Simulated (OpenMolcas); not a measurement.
# Sm²⁺ among point charges: CASSCF levels and susceptibility

Aim: the splitting of the states of Sm²⁺ in the field of 8 point charges, its lowest levels with spin-orbit coupling and its magnetic susceptibility.

Program: OpenMolcas 26.06. Level of theory: state-averaged CASSCF, spin-orbit coupling by RASSI with atomic mean-field integrals. These are calculated values, not measurements, unless marked.

## 1. The system

| Item | Value |
| --- | --- |
| Species | Sm²⁺ (samarium, Z = 62, 60 electrons) |
| Basis | ANO-RCC-VDZP [7s6p4d2f1g], 68 functions |
| Scalar Hamiltonian | DKH2, point nucleus |
| Inactive shells | 1s 2s 2p 3s 3p 3d 4s 4p 4d 5s 5p |
| Active space | 6 electrons in 7 orbitals (4f) |
| Some configurations of this space | 4f6 |
| Orbitals | optimised for the highest spin of each parity, averaged over all roots |

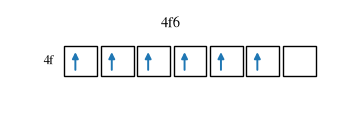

Occupation of the outer shells (arrows by Hund's rule).

The ion sits among 8 point charges of -0.5 e arranged as a square antiprism (D4d), 2.27 Å from the ion, with a polar angle of 64.7° against the regular 57.3°.

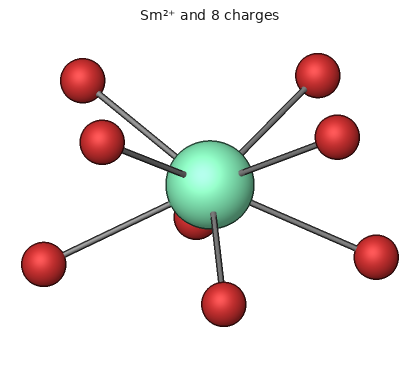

The ion and the point charges (red).

The work runs as a chain of OpenMolcas steps in one folder; each step below is one input file. Labels, J, g values, rates, χT and fits are worked out afterwards by a script from the matrices that RASSI stores.

## 2. One- and two-electron integrals

The input, a.inp:

```
&GATEWAY
Coord
1

Sm 0.0 0.0 0.0
Basis=ANO-RCC-VDZP
Group=NoSym
NoMove
AngMom=0.0 0.0 0.0
AMFI
XField
8 Angstrom 0
1.896814 0.785686 0.968347 -0.500000
-0.785686 1.896814 0.968347 -0.500000
-1.896814 -0.785686 0.968347 -0.500000
0.785686 -1.896814 0.968347 -0.500000
1.896814 -0.785686 -0.968347 -0.500000
0.785686 1.896814 -0.968347 -0.500000
-1.896814 0.785686 -0.968347 -0.500000
-0.785686 -1.896814 -0.968347 -0.500000
&SEWARD
```

Started as:

```
> OMP_NUM_THREADS=1 MOLCAS_MEM=2252 MOLCAS_PROJECT=a pymolcas a.inp > a.log
```

The log of the run:

```text
Basis set label: SM.ANO-RCC...7S6P4D2F1G.

      Electronic valence basis set:
      ------------------
      Associated Effective Charge  62.000000 au
      Associated Actual Charge     62.000000 au
      Nuclear Model: Point charge

      Shell  nPrim  nBasis  Cartesian Spherical Contaminant
         s      25       7        X
         p      22       6        X
         d      15       4                 X
         f      11       2                 X
         g       4       1                 X
                  Relativistic Douglas-Kroll-Hess integrals:
                    - DKH order of Hamiltonian: 2
                    - DKH order of Properties : 0
                  Atomic mean-field integrals
```

## 3. CASSCF: septets, 7 roots

The input, a.inp:

```
&RASSCF
FileOrb=start.orb
Symmetry=1
Spin=7
nActEl=6 0 0
Inactive=27
Ras2=7
CIRoot=7 7 1
SDav=7
CIMx=300
Iter=120 100
PrWF=0.3
OrbListing=Nothing
MaxOrb=0
>>> COPY $Project.JobIph JOB001
```

start.orb holds the contracted functions of the basis, ordered by shell, or the orbitals of the step before.

The log of the run:

```text
Wave function specifications:
      -----------------------------

      Number of closed shell electrons          54
      Number of electrons in active shells       6
      Max number of holes in RAS1 space          0
      Max nr of electrons in RAS3 space          0
      Number of inactive orbitals               27
      Number of active orbitals                  7
      Number of secondary orbitals              34
      Spin quantum number                      3.0
      State symmetry                             1
Orbital specifications:
      -----------------------

      Symmetry species                           1
                                                 a
      Frozen orbitals                            0
      Inactive orbitals                         27
      Active orbitals                            7
      RAS1 orbitals                              0
      RAS2 orbitals                              7
      RAS3 orbitals                              0
      Secondary orbitals                        34
      Deleted orbitals                           0
      Number of basis functions                 68
      Number of CSFs                             7
      Number of root(s) required                 7
      Iter CI   SX   CI       RASSCF       Energy    max ROT     max BLB   max BLB  Level Ln srch  Step   QN
          iter iter root      energy       change     param      element    value   shift minimum  type update
 Nr of preliminary CI iterations:   1
      Total energies have been shifted. Add               -10000.00 au
        1   1    9    0  -419.73809931    0.00E+00  -2.43E-02   27  42 1  6.59E-02*  0.73   0.00    SX    NO
        2   1    8    0  -419.74419142   -6.09E-03* -1.19E-02   18  42 1  3.49E-02*  0.64   0.00    SX    NO
        3   1    8    0  -419.74568455   -1.49E-03* -7.22E-03   27  42 1  1.79E-02*  0.69   0.00    SX    NO
        4   1    7    0  -419.74617559   -4.91E-04*  3.81E-03   18  42 1  1.08E-02*  0.66   0.00    SX    NO
        5   1    7    0  -419.74632762   -1.52E-04* -1.41E-03   18  42 1 -5.91E-03*  0.68   0.65    QN   YES
        6   1    7    0  -419.74639984   -7.22E-05*  8.89E-04   26  38 1  8.13E-04*  0.67   1.07    QN   YES
        7   1    6    0  -419.74640450   -4.67E-06*  1.31E-03   25  37 1  4.35E-04*  0.67   2.48    LS   YES
        8   1    7    0  -419.74640708   -2.58E-06* -6.23E-04   27  42 1 -7.17E-04*  0.67   1.01    QN   YES
        9   1    6    0  -419.74640879   -1.71E-06* -4.66E-04   26  38 1 -3.15E-04*  0.67   1.75    LS   YES
       10   1    6    0  -419.74640917   -3.83E-07*  2.08E-04   25  37 1 -4.61E-04*  0.67   1.00    QN   YES
       11   1    6    0  -419.74640949   -3.15E-07*  2.01E-04   25  37 1 -2.24E-04*  0.67   1.97    LS   YES
       12   1    5    0  -419.74640959   -1.01E-07* -3.25E-05   24  45 1 -4.16E-05   0.67   1.00    QN   YES
       13   1    5    0  -419.74640959   -2.69E-09  -2.63E-05   24  45 1 -1.51E-05   0.67   1.72    QN   YES
      Convergence after 13 iterations
       14   1    5    0  -419.74640959   -6.33E-10  -2.63E-05   27  56 1  2.89E-06   0.67   1.72    QN   YES
      Natural orbitals and occupation numbers for root  1
      sym 1:   0.000000   1.000000   1.000000   1.000000   1.000000   1.000000   1.000000
      Natural orbitals and occupation numbers for root  2
      sym 1:   1.000000   1.000000   1.000000   1.000000   1.000000   1.000000   0.000000
      Natural orbitals and occupation numbers for root  3
      sym 1:   1.000000   1.000000   1.000000   1.000000   1.000000   0.000000   1.000000
::    RASSCF root number  1 Total energy: -10419.74909894
::    RASSCF root number  2 Total energy: -10419.74909894
::    RASSCF root number  3 Total energy: -10419.74669032
::    RASSCF root number  4 Total energy: -10419.74669032
::    RASSCF root number  5 Total energy: -10419.74458286
::    RASSCF root number  6 Total energy: -10419.74458286
::    RASSCF root number  7 Total energy: -10419.74412289
```

## 4. Reference wave functions, quintets, 140 roots

The input, a.inp:

```
&RASSCF
FileOrb=start.orb
Symmetry=1
Spin=5
nActEl=6 0 0
Inactive=27
Ras2=7
CIRoot=140 140 1
SDav=140
CIMx=300
Iter=120 100
PrWF=0.3
OrbListing=Nothing
MaxOrb=0
CIOnly
>>> COPY $Project.JobIph JOB002
```

Started as:

```
> OMP_NUM_THREADS=1 MOLCAS_MEM=2252 MOLCAS_PROJECT=a pymolcas a.inp > a.log
```

The log of the run:

```text
Wave function specifications:
      -----------------------------

      Number of closed shell electrons          54
      Number of electrons in active shells       6
      Max number of holes in RAS1 space          0
      Max nr of electrons in RAS3 space          0
      Number of inactive orbitals               27
      Number of active orbitals                  7
      Number of secondary orbitals              34
      Spin quantum number                      2.0
      State symmetry                             1
Orbital specifications:
      -----------------------

      Symmetry species                           1
                                                 a
      Frozen orbitals                            0
      Inactive orbitals                         27
      Active orbitals                            7
      RAS1 orbitals                              0
      RAS2 orbitals                              7
      RAS3 orbitals                              0
      Secondary orbitals                        34
      Deleted orbitals                           0
      Number of basis functions                 68
      Number of CSFs                           140
      Number of root(s) required               140
      Iter CI   SX   CI       RASSCF       Energy    max ROT     max BLB   max BLB  Level Ln srch  Step   QN
          iter iter root      energy       change     param      element    value   shift minimum  type update
 Nr of preliminary CI iterations:   1
        1   1    0    0-10419.54621971    0.00E+00   0.00E+00   31  56 1 -1.79E-02*  0.00   0.00    SX    NO
      Natural orbitals and occupation numbers for root  1
      sym 1:   0.772692   0.892227   0.910890   0.921221   0.910890   0.819387   0.772692
      Natural orbitals and occupation numbers for root  2
      sym 1:   0.772692   0.819387   0.910890   0.921221   0.910890   0.892227   0.772692
      Natural orbitals and occupation numbers for root  3
      sym 1:   0.927207   0.803813   0.820691   0.755030   0.909018   0.867820   0.916421
::    RASSCF root number  1 Total energy: -10419.64820777
::    RASSCF root number  2 Total energy: -10419.64820777
::    RASSCF root number  3 Total energy: -10419.64754259
::    RASSCF root number  4 Total energy: -10419.64754259
::    RASSCF root number  5 Total energy: -10419.64742588
::    RASSCF root number  6 Total energy: -10419.63378644
::    RASSCF root number  7 Total energy: -10419.63376490
::    RASSCF root number  8 Total energy: -10419.63376490
::    RASSCF root number  9 Total energy: -10419.63369890
::    RASSCF root number 10 Total energy: -10419.63369890
::    RASSCF root number 11 Total energy: -10419.63358363
::    RASSCF root number 12 Total energy: -10419.63358363
::    RASSCF root number 13 Total energy: -10419.63341545
::    RASSCF root number 14 Total energy: -10419.63340845
::    RASSCF root number 15 Total energy: -10419.63318488
::    RASSCF root number 16 Total energy: -10419.63318488
::    RASSCF root number 17 Total energy: -10419.63308473
::    RASSCF root number 18 Total energy: -10419.63308472
::    RASSCF root number 19 Total energy: -10419.63296579
::    RASSCF root number 20 Total energy: -10419.63296579
::    RASSCF root number 21 Total energy: -10419.63285669
::    RASSCF root number 22 Total energy: -10419.63285669
::    RASSCF root number 23 Total energy: -10419.62949074
::    RASSCF root number 24 Total energy: -10419.62948222
::    RASSCF root number 25 Total energy: -10419.62862960
::    RASSCF root number 26 Total energy: -10419.62862960
::    RASSCF root number 27 Total energy: -10419.62797563
::    RASSCF root number 28 Total energy: -10419.62797563
::    RASSCF root number 29 Total energy: -10419.62733593
::    RASSCF root number 30 Total energy: -10419.62733593
```

CIOnly: the orbitals of an earlier block are kept, and only the CI is solved.

## 5. Reference wave functions, triplets, 162 roots

The input, a.inp:

```
&RASSCF
FileOrb=start.orb
Symmetry=1
Spin=3
nActEl=6 0 0
Inactive=27
Ras2=7
CIRoot=162 162 1
SDav=588
CIMx=300
Iter=120 100
PrWF=0.3
OrbListing=Nothing
MaxOrb=0
CIOnly
>>> COPY $Project.JobIph JOB003
```

The log of the run:

```text
Wave function specifications:
      -----------------------------

      Number of closed shell electrons          54
      Number of electrons in active shells       6
      Max number of holes in RAS1 space          0
      Max nr of electrons in RAS3 space          0
      Number of inactive orbitals               27
      Number of active orbitals                  7
      Number of secondary orbitals              34
      Spin quantum number                      1.0
      State symmetry                             1
Orbital specifications:
      -----------------------

      Symmetry species                           1
                                                 a
      Frozen orbitals                            0
      Inactive orbitals                         27
      Active orbitals                            7
      RAS1 orbitals                              0
      RAS2 orbitals                              7
      RAS3 orbitals                              0
      Secondary orbitals                        34
      Deleted orbitals                           0
      Number of basis functions                 68
      Number of CSFs                           588
      Number of root(s) required               162
      Iter CI   SX   CI       RASSCF       Energy    max ROT     max BLB   max BLB  Level Ln srch  Step   QN
          iter iter root      energy       change     param      element    value   shift minimum  type update
 Nr of preliminary CI iterations:   1
        1   1    0    0-10419.54000469    0.00E+00   0.00E+00   31  56 1 -2.03E-02*  0.00   0.00    SX    NO
      Natural orbitals and occupation numbers for root  1
      sym 1:   0.846755   0.843012   0.889039   0.842387   0.889039   0.843012   0.846755
      Natural orbitals and occupation numbers for root  2
      sym 1:   0.835173   0.849499   0.881947   0.858611   0.891025   0.847907   0.835838
      Natural orbitals and occupation numbers for root  3
      sym 1:   0.835838   0.849499   0.891025   0.858611   0.881947   0.847907   0.835173
::    RASSCF root number  1 Total energy: -10419.56441992
::    RASSCF root number  2 Total energy: -10419.56436752
::    RASSCF root number  3 Total energy: -10419.56436752
::    RASSCF root number  4 Total energy: -10419.56037610
::    RASSCF root number  5 Total energy: -10419.56033329
::    RASSCF root number  6 Total energy: -10419.56033329
::    RASSCF root number  7 Total energy: -10419.56021278
::    RASSCF root number  8 Total energy: -10419.56021278
::    RASSCF root number  9 Total energy: -10419.56003428
::    RASSCF root number 10 Total energy: -10419.56003428
::    RASSCF root number 11 Total energy: -10419.55982125
::    RASSCF root number 12 Total energy: -10419.55981878
::    RASSCF root number 13 Total energy: -10419.55958601
::    RASSCF root number 14 Total energy: -10419.55958601
::    RASSCF root number 15 Total energy: -10419.55933753
::    RASSCF root number 16 Total energy: -10419.55933753
::    RASSCF root number 17 Total energy: -10419.55906830
::    RASSCF root number 18 Total energy: -10419.55906830
::    RASSCF root number 19 Total energy: -10419.55875799
::    RASSCF root number 20 Total energy: -10419.55875799
::    RASSCF root number 21 Total energy: -10419.55835788
::    RASSCF root number 22 Total energy: -10419.55835788
::    RASSCF root number 23 Total energy: -10419.55774323
::    RASSCF root number 24 Total energy: -10419.55774323
::    RASSCF root number 25 Total energy: -10419.55673918
::    RASSCF root number 26 Total energy: -10419.55673918
::    RASSCF root number 27 Total energy: -10419.55565381
::    RASSCF root number 28 Total energy: -10419.55561414
::    RASSCF root number 29 Total energy: -10419.55561414
::    RASSCF root number 30 Total energy: -10419.55550798
```

CIOnly: the orbitals of an earlier block are kept, and only the CI is solved.

## 6. CASSCF: singlets, 162 roots

The input, a.inp:

```
&RASSCF
FileOrb=start.orb
Symmetry=1
Spin=1
nActEl=6 0 0
Inactive=27
Ras2=7
CIRoot=162 162 1
SDav=490
CIMx=300
Iter=120 100
PrWF=0.3
OrbListing=Nothing
MaxOrb=0
CIOnly
>>> COPY $Project.JobIph JOB004
```

The log of the run:

```text
Wave function specifications:
      -----------------------------

      Number of closed shell electrons          54
      Number of electrons in active shells       6
      Max number of holes in RAS1 space          0
      Max nr of electrons in RAS3 space          0
      Number of inactive orbitals               27
      Number of active orbitals                  7
      Number of secondary orbitals              34
      Spin quantum number                      0.0
      State symmetry                             1
Orbital specifications:
      -----------------------

      Symmetry species                           1
                                                 a
      Frozen orbitals                            0
      Inactive orbitals                         27
      Active orbitals                            7
      RAS1 orbitals                              0
      RAS2 orbitals                              7
      RAS3 orbitals                              0
      Secondary orbitals                        34
      Deleted orbitals                           0
      Number of basis functions                 68
      Number of CSFs                           490
      Number of root(s) required               162
      Iter CI   SX   CI       RASSCF       Energy    max ROT     max BLB   max BLB  Level Ln srch  Step   QN
          iter iter root      energy       change     param      element    value   shift minimum  type update
 Nr of preliminary CI iterations:   1
        1   1    0    0-10419.49282879    0.00E+00   0.00E+00   31  56 1 -2.42E-02*  0.00   0.00    SX    NO
      Natural orbitals and occupation numbers for root  1
      sym 1:   0.847997   0.848410   0.880134   0.846920   0.880134   0.848410   0.847997
      Natural orbitals and occupation numbers for root  2
      sym 1:   0.625235   1.055066   0.790287   1.058822   0.790287   1.055066   0.625235
      Natural orbitals and occupation numbers for root  3
      sym 1:   0.495431   1.041280   0.819312   1.096229   0.995362   0.989314   0.563072
::    RASSCF root number  1 Total energy: -10419.52660597
::    RASSCF root number  2 Total energy: -10419.52365207
::    RASSCF root number  3 Total energy: -10419.52364180
::    RASSCF root number  4 Total energy: -10419.52364180
::    RASSCF root number  5 Total energy: -10419.52361105
::    RASSCF root number  6 Total energy: -10419.52361105
::    RASSCF root number  7 Total energy: -10419.52355696
::    RASSCF root number  8 Total energy: -10419.52355696
::    RASSCF root number  9 Total energy: -10419.52346990
::    RASSCF root number 10 Total energy: -10419.52346578
::    RASSCF root number 11 Total energy: -10419.52332120
::    RASSCF root number 12 Total energy: -10419.52332120
::    RASSCF root number 13 Total energy: -10419.52308865
::    RASSCF root number 14 Total energy: -10419.52308865
::    RASSCF root number 15 Total energy: -10419.52274662
::    RASSCF root number 16 Total energy: -10419.52274662
::    RASSCF root number 17 Total energy: -10419.52228846
::    RASSCF root number 18 Total energy: -10419.52228846
::    RASSCF root number 19 Total energy: -10419.52172969
::    RASSCF root number 20 Total energy: -10419.52172969
::    RASSCF root number 21 Total energy: -10419.52110086
::    RASSCF root number 22 Total energy: -10419.52110086
::    RASSCF root number 23 Total energy: -10419.52046598
::    RASSCF root number 24 Total energy: -10419.52046598
::    RASSCF root number 25 Total energy: -10419.52003476
::    RASSCF root number 26 Total energy: -10419.52003476
::    RASSCF root number 27 Total energy: -10419.51780956
::    RASSCF root number 28 Total energy: -10419.51776686
::    RASSCF root number 29 Total energy: -10419.51776686
::    RASSCF root number 30 Total energy: -10419.51764860
```

CIOnly: the orbitals of an earlier block are kept, and only the CI is solved.

[end of part 1 of 2]

The OpenMolcas run behind this took 2 min of wall time on one thread of Intel Xeon Platinum 8488C (Sapphire Rapids). The host was shared with other jobs.
